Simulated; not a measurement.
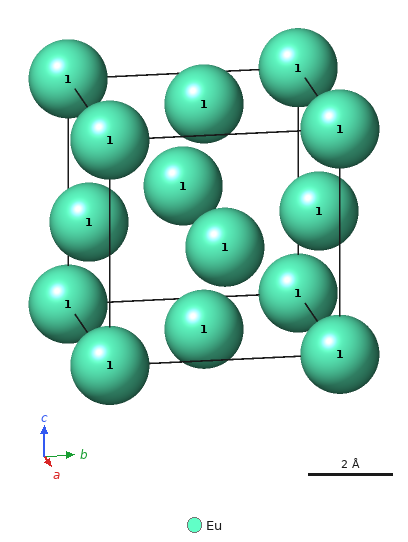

The input geometry (spheres-only view of the cell 4 times as large as that of the calculation, set on its symmetry axes, seen slightly off an axis; atoms are numbered from 1 in the order of the input).

**Single-point calculation, with input and output: Eu**

- system: Eu (Fm-3m, 1 atom in the cell)
- method: DFT, PBE, PAW with the program's default frozen-core files, scalar-relativistic, spin-polarised

The structure derives from a Materials Project entry. It belongs to a series of runs on one base structure; here: field of 1000 T on the spins, PAW files. Figures and captions count atoms from 1; the log counts them from 0 in places.

## Input
```yaml
crystal:
  lattice:
    - [0.0, 2.7893026914, 2.7893026914]
    - [2.7893026914, 0.0, 2.7893026914]
    - [2.7893026914, 2.7893026914, 0.0]
  atoms:
    - { symbol: Eu, position: [0.0, 0.0, 0.0], spin: 7.1 }
magnetization:
  spin_polarized: true
  magnetic_field: 1000
kpoints:
  mp_grid: { grid: [9, 9, 9] }
scf:
  occupations: { method: fermi_dirac, width: 0.08 }
  convergence: { dr2_threshold: 1.0e-10 }
hamiltonian:
  xc: pbe
  pseudopotentials: { kind: paw }
output:
  forces: true
  stress: true
  eigenvalues: true
```

Run as:
```bash
dft run input.yaml --threads 1 --pin off --max-ram 3072MiB --backend cpu --events-out ev --progress --plain --runs-dir out
```

## Output
```
Engine: dft, aarch64-unknown-linux-gnu
Pseudopotentials: kind: paw
Pseudopotential: Eu, paw, valence charge 17, recommended cutoff 420 eV (normal), Eu.paw
Functional definition: PBE
  parameter kappa = 0.804
  parameter beta = 0.06672455060314922
  exchange = pbe_x(kappa = kappa, mu = beta*pi^2/3)
  correlation = pbe_c(beta = beta)
Crystal: 1 atoms, lattice volume = 43.403 Å³
Basis set: ecut = 420 eV, 869 PW (Γ), exchange–correlation on 54×54×54 points (8 copies of the dense FFT grid, shifted against one another)
Bands: 17, of which v1, the nominal top of the filled ones, is band 9 counted from 1 (8 counted from 0)
Symmetry: 48 space group operations
Space group: Fm-3m (ITA 225), of the structure as read, at distance tolerance 3.5e-5 Å
Magnetic group: BNS 225.116 (UNI 1618), of the structure as read, at distance tolerance 3.5e-5 Å
k-points: 35 of 729
Non-local potential: Eu, projectors of the file, l = 0: 3, l = 1: 2, l = 2: 2, l = 3: 3
PAW form: soft (Blöchl's): semilocal exchange-correlation on the pseudo side does not see the compensation charge
PAW one-centre angular grid: Eu, 590 points (default); XC on 64 Gauss nodes
Initial density: superposition of atomic densities (chi_scale 0.1, normalization cell)
Starting moments: Σ|m| = 7.1 μB on 1 of 1 site
Magnetic field: 1000 T along the axis of the moments, on the spin alone (57.8838 meV per μB along it)
Initial wavefunctions: pseudopotential atomic-orbital guess
Functional: x = pbe(κ = 0.804, μ = 0.2195149727645171), c = pbe(β = 0.06672455060314922)
SCF iter   1: F=—  HF=-8765.108308 eV  |F-HF|=—  |Δ(HF+E_count)|=         —  Δρ=3.09e-1 (↑3.09e-1 ↓2.31e-1)  dr2=2.52e0  dr2_m=2.89e1  M=8.102 μB ∫|m|=8.102 μB  β_m=1.00  ethr=3.10e-3  ⟨swp⟩=5.1  Hψ=5029  notcnv=0
preconditioner: auto → Kerker (q_TF=auto, 2.334 Å⁻¹)  [metal: Δε(μ)=0.093 eV  Ē_g=8.368 eV  σ=0.080 eV  W_gap=0.28  n_scr=14 (ndim 8)  ℏωp=19.5 eV  f_vac=0.000  D(μ)=1.44/eV (n_scr^D=14)]
spin=Collinear: Kerker preconditioning applied to the charge; magnetization (m = ρ↑ − ρ↓) channel mixes plain (no charge-response kernel on spin).
SCF iter   2: F=—  HF=-8758.885041 eV  |F-HF|=—  |Δ(HF+E_count)|=    6.22e0  Δρ=4.69e-2 (↑4.69e-2 ↓2.09e-2)  dr2=3.66e-1  dr2_m=4.29e-1  M=7.921 μB ∫|m|=7.921 μB  β_m=1.00  ethr=3.10e-3  ⟨swp⟩=3.1  Hψ=3620  notcnv=0  defer=12
SCF iter   3: F=—  HF=-8761.114531 eV  |F-HF|=—  |Δ(HF+E_count)|=    2.23e0  Δρ=7.20e-3 (↑7.20e-3 ↓3.53e-3)  dr2=2.33e-2  dr2_m=5.40e-3  M=7.814 μB ∫|m|=7.814 μB  β_m=0.30  ethr=2.15e-3  ⟨swp⟩=3.2  Hψ=2668  notcnv=0  defer=12
SCF iter   4: F=—  HF=-8764.199036 eV  |F-HF|=—  |Δ(HF+E_count)|=    3.08e0  Δρ=9.00e-3 (↑9.00e-3 ↓7.20e-3)  dr2=8.72e-2  dr2_m=6.98e-3  M=7.804 μB ∫|m|=7.804 μB  β_m=1.00  ethr=1.37e-4  ⟨swp⟩=2.8  Hψ=2656  notcnv=0  defer=12
SCF iter   5: F=—  HF=-8765.729391 eV  |F-HF|=—  |Δ(HF+E_count)|=    1.53e0  Δρ=3.21e-2 (↑3.21e-2 ↓3.95e-3)  dr2=2.92e-1  dr2_m=1.24e-1  M=7.608 μB ∫|m|=7.608 μB  β_m=0.30  ethr=1.37e-4  ⟨swp⟩=2.8  Hψ=2950  notcnv=0  defer=12
SCF iter   6: F=—  HF=-8766.402425 eV  |F-HF|=—  |Δ(HF+E_count)|=   6.73e-1  Δρ=2.37e-2 (↑2.37e-2 ↓5.38e-3)  dr2=2.95e-1  dr2_m=3.88e-2  M=7.783 μB ∫|m|=7.783 μB  β_m=1.00  ethr=1.37e-4  ⟨swp⟩=3.2  Hψ=2914  notcnv=0  defer=13
SCF iter   7: F=—  HF=-8766.685711 eV  |F-HF|=—  |Δ(HF+E_count)|=   2.83e-1  Δρ=1.62e-2 (↑1.62e-2 ↓2.34e-3)  dr2=7.46e-2  dr2_m=3.24e-2  M=7.614 μB ∫|m|=7.614 μB  β_m=0.30  ethr=1.37e-4  ⟨swp⟩=2.9  Hψ=3010  notcnv=0  defer=14
SCF iter   8: F=—  HF=-8766.813723 eV  |F-HF|=—  |Δ(HF+E_count)|=   1.28e-1  Δρ=1.34e-3 (↑1.32e-3 ↓1.34e-3)  dr2=2.33e-4  dr2_m=6.28e-4  M=7.672 μB ∫|m|=7.672 μB  β_m=1.00  ethr=1.37e-4  ⟨swp⟩=2.0  Hψ=2364  notcnv=0  defer=16
SCF iter   9: F=—  HF=-8766.880557 eV  |F-HF|=—  |Δ(HF+E_count)|=   6.68e-2  Δρ=5.41e-4 (↑4.03e-4 ↓5.41e-4)  dr2=1.37e-4  dr2_m=5.08e-5  M=7.678 μB ∫|m|=7.678 μB  β_m=1.00  ethr=1.37e-6  ⟨swp⟩=2.5  Hψ=2302  notcnv=0  defer=16
SCF iter  10: F=—  HF=-8766.911319 eV  |F-HF|=—  |Δ(HF+E_count)|=   3.08e-2  Δρ=1.07e-3 (↑1.07e-3 ↓3.21e-4)  dr2=2.64e-4  dr2_m=1.82e-4  M=7.675 μB ∫|m|=7.675 μB  β_m=0.30  ethr=8.03e-7  ⟨swp⟩=2.1  Hψ=2157  notcnv=0  defer=17
SCF iter  11: F=—  HF=-8766.926088 eV  |F-HF|=—  |Δ(HF+E_count)|=   1.48e-2  Δρ=1.01e-3 (↑1.01e-3 ↓4.70e-4)  dr2=7.04e-4  dr2_m=5.41e-5  M=7.683 μB ∫|m|=7.683 μB  β_m=1.00  ethr=8.03e-7  ⟨swp⟩=2.0  Hψ=1776  notcnv=0  defer=17
SCF iter  12: F=—  HF=-8766.934138 eV  |F-HF|=—  |Δ(HF+E_count)|=   8.05e-3  Δρ=5.16e-4 (↑5.16e-4 ↓2.87e-4)  dr2=2.10e-4  dr2_m=1.47e-5  M=7.681 μB ∫|m|=7.681 μB  β_m=1.00  ethr=8.03e-7  ⟨swp⟩=2.0  Hψ=2123  notcnv=0  defer=17
SCF iter  13: F=—  HF=-8766.937691 eV  |F-HF|=—  |Δ(HF+E_count)|=   3.55e-3  Δρ=1.59e-4 (↑1.39e-4 ↓1.59e-4)  dr2=2.56e-5  dr2_m=2.49e-6  M=7.679 μB ∫|m|=7.679 μB  β_m=0.30  ethr=8.03e-7  ⟨swp⟩=2.0  Hψ=1472  notcnv=0  defer=17
Mixer restart at iter 13: flushing history
spin-set hold released at iteration 13 (site moments contracting): the magnetisation degrees of freedom join the quasi-Newton model from the next iteration; the mixer history was flushed
SCF iter  14: F=—  HF=-8766.939205 eV  |F-HF|=—  |Δ(HF+E_count)|=   1.51e-3  Δρ=2.07e-4 (↑2.07e-4 ↓1.70e-4)  dr2=3.79e-7  dr2_m=1.41e-5  M=7.678 μB ∫|m|=7.678 μB  β_m=0.58  ethr=1.50e-7  ⟨swp⟩=2.0  Hψ=1547  notcnv=0  defer=17
SCF iter  15: F=—  HF=-8766.940803 eV  |F-HF|=—  |Δ(HF+E_count)|=   1.60e-3  Δρ=1.13e-3 (↑1.13e-3 ↓1.27e-4)  dr2=5.42e-4  dr2_m=1.08e-4  M=7.682 μB ∫|m|=7.682 μB  β_m=0.42  ethr=2.23e-9  ⟨swp⟩=3.4  Hψ=2532  notcnv=0  defer=17
SCF iter  16: F=—  HF=-8766.940753 eV  |F-HF|=—  |Δ(HF+E_count)|=   5.03e-5  Δρ=3.76e-4 (↑3.76e-4 ↓1.00e-4)  dr2=2.84e-5  dr2_m=2.22e-5  M=7.676 μB ∫|m|=7.676 μB  β_m=0.68  ethr=2.23e-9  ⟨swp⟩=3.6  Hψ=2623  notcnv=0  defer=17
SCF iter  17: F=—  HF=-8766.940757 eV  |F-HF|=—  |Δ(HF+E_count)|=   3.66e-6  Δρ=2.98e-4 (↑2.98e-4 ↓3.26e-5)  dr2=2.69e-5  dr2_m=1.06e-5  M=7.676 μB ∫|m|=7.676 μB  β_m=0.84  ethr=2.23e-9  ⟨swp⟩=2.3  Hψ=1790  notcnv=0  defer=17
SCF iter  18: F=—  HF=-8766.940754 eV  |F-HF|=—  |Δ(HF+E_count)|=   2.70e-6  Δρ=4.52e-6 (↑4.52e-6 ↓2.71e-6)  dr2=9.73e-9  dr2_m=4.01e-9  M=7.678 μB ∫|m|=7.678 μB  β_m=0.77  ethr=2.23e-9  ⟨swp⟩=2.1  Hψ=1815  notcnv=0  defer=17
SCF iter  19: F=—  HF=-8766.940754 eV  |F-HF|=—  |Δ(HF+E_count)|=   1.18e-8  Δρ=5.57e-6 (↑5.57e-6 ↓1.84e-6)  dr2=1.43e-8  dr2_m=2.68e-9  M=7.678 μB ∫|m|=7.678 μB  β_m=0.88  ethr=5.72e-11  ⟨swp⟩=2.1  Hψ=1773  notcnv=0  defer=17
SCF iter  20: F=—  HF=-8766.940754 eV  |F-HF|=—  |Δ(HF+E_count)|=   2.69e-9  Δρ=8.88e-7 (↑8.88e-7 ↓6.91e-7)  dr2=3.44e-10  dr2_m=1.44e-10  M=7.678 μB ∫|m|=7.678 μB  β_m=0.79  ethr=5.72e-11  ⟨swp⟩=2.2  Hψ=1506  notcnv=0  defer=17
SCF iter  21: F=-8766.940754 eV  HF=-8766.940754 eV  |F-HF|=1.64e-10  |Δ(HF+E_count)|=  8.28e-10  Δρ=3.01e-7 (↑2.79e-7 ↓3.01e-7)  dr2=1.35e-11  dr2_m=2.95e-11  M=7.678 μB ∫|m|=7.678 μB  ethr=1.00e-12  ⟨swp⟩=4.5  Hψ=4582  notcnv=0
SCF 1 converged in 21 iterations: F = -8766.940754 eV  dr2 = 1.35e-11
  greatest PAW one-centre occupation: 1.001 electrons in one spin orbital (limit 2), on the Eu atom at site 0 (counted from 0), in its partial waves of l = 0
SCF converged after 21 iterations
Magnetization: 7.6776 μB (12.3388 up, 4.6612 down)
Absolute magnetization: 7.6776 μB (∫|ρ↑−ρ↓|, with the PAW one-centre terms)
Spin contamination: 0.0037 ħ² per cell (⟨S²⟩ above its minimum at these occupations)
Per-site moments (μB) at R_I (Å): [(7.27215484485242, 1.6271762494934332)]
Free energy (F): -8766.940754 eV
Harris-Foulkes:  -8766.940754 eV  (|F-HF|=1.64e-10)
Internal energy: -8766.898443 eV  (E = F + TS)
E sigma→0 (E₀):  -8766.919599 eV
Entropy (-TS):   -0.042310 eV (-42.310 meV/atom)
Fermi energy:    8.740972 eV
--- Per-component energies (eV) ---
  E_band       = -52.090155
  E_kinetic    = 350.838995
  E_local      = -2179.944680  (includes V_loc(G=0)·N_el)
  E_nonlocal   = 472.713751
  E_hartree    = 864.246101
  E_xc         = -176.738524
  E_vxc        = -202.193171  (∫ρ·V_xc dr)
  E_paw        = -6387.474505  (= ΣΔE_a)
  E_vpaw       = -221.552662  (= ΣTr[D̂ρ^β])
  E_aug_tail   = -0.000000  (compensation charges beyond the density's cutoff)
  E_zeeman     = -0.444410  (= −μ_B·B·M)
  E_ewald      = -1710.095172
  E_smearing   = -0.042310  (= −TS)
  E_closure    = 0.000000  (closes the sum)
  Σ components = -8766.940754   (vs F -8766.940754, Δ=0.00e0)
--- Forces (eV/Å), atoms counted from 1 ---
  atom   1  Eu     0.00000000     0.00000000     0.00000000
  max |Σ_I F_I| component: 6.98e-32 eV/Å
--- Stress (GPa, compression-positive) ---
       -0.621465       0.000000      -0.000000
        0.000000      -0.621465       0.000000
       -0.000000       0.000000      -0.621465
  P = ⅓ Tr σ = -0.6215 GPa (-6.215 kbar)
--- Band table (eV; the first three rows and the last of 70) ---
  k-point 0 ↑: bands = ["-32.8947", "-11.4712", "-11.4712", "-11.4712", "4.2818", "8.1015", "8.2049", "8.2049", "8.2049", "8.3189", "8.3189", "8.3189", "10.4490", "10.4490", "10.4490", "12.3078", "12.3078"]
  k-point 1 ↑: bands = ["-32.8915", "-11.5204", "-11.4776", "-11.4776", "4.5407", "8.1003", "8.1976", "8.2134", "8.2134", "8.2955", "8.2955", "8.3195", "10.1873", "10.5812", "10.5812", "12.1861", "12.1861"]
  k-point 2 ↑: bands = ["-32.8832", "-11.6425", "-11.4938", "-11.4938", "5.2447", "8.1041", "8.1789", "8.2276", "8.2276", "8.2585", "8.2585", "8.3209", "9.6657", "10.7169", "10.7169", "12.2053", "12.2053"]
  k-point 34 ↓: bands = ["-29.5633", "-9.2479", "-9.1846", "-9.0621", "9.2412", "10.1279", "10.2835", "11.9831", "12.9297", "12.9481", "13.1333", "13.1715", "13.1719", "13.1996", "13.6125", "15.3412", "15.9905"]
```

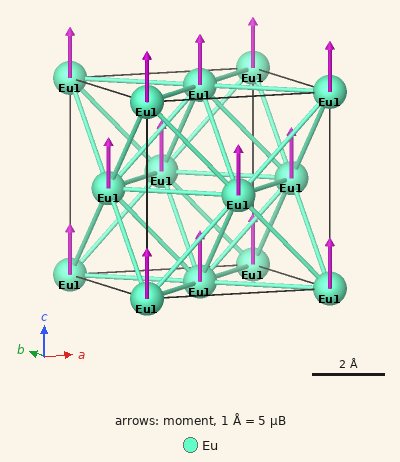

Magnetic moments of the sites as pink arrows (ball-and-stick view of the cell 4 times as large as that of the calculation, set on its symmetry axes, seen slightly off an axis; atoms are numbered from 1 in the order of the input); small moments hardly show. The run is collinear, so the axis drawn is arbitrary. Site moments: Eu1 (7.27 μB). They are counted near the atoms and needn't add up to the moment of the cell.

## Summary

```csv
quantity,value
outcome,converged
space group (tolerance 0.01 Å),Fm-3m (225)
electrons treated,17
free energy,−8766.9408 eV
Fermi energy,8.741 eV
net moment of the cell,7.68 μB
integrated absolute moment,7.68 μB
pressure,−0.62 GPa
largest force (length of the vector),under 0.001 eV/Å
hardware,"1 thread of Arm Neoverse V1, 24 GiB of memory available, shared host"
wall time,7 s
peak memory,0.34 GiB
```
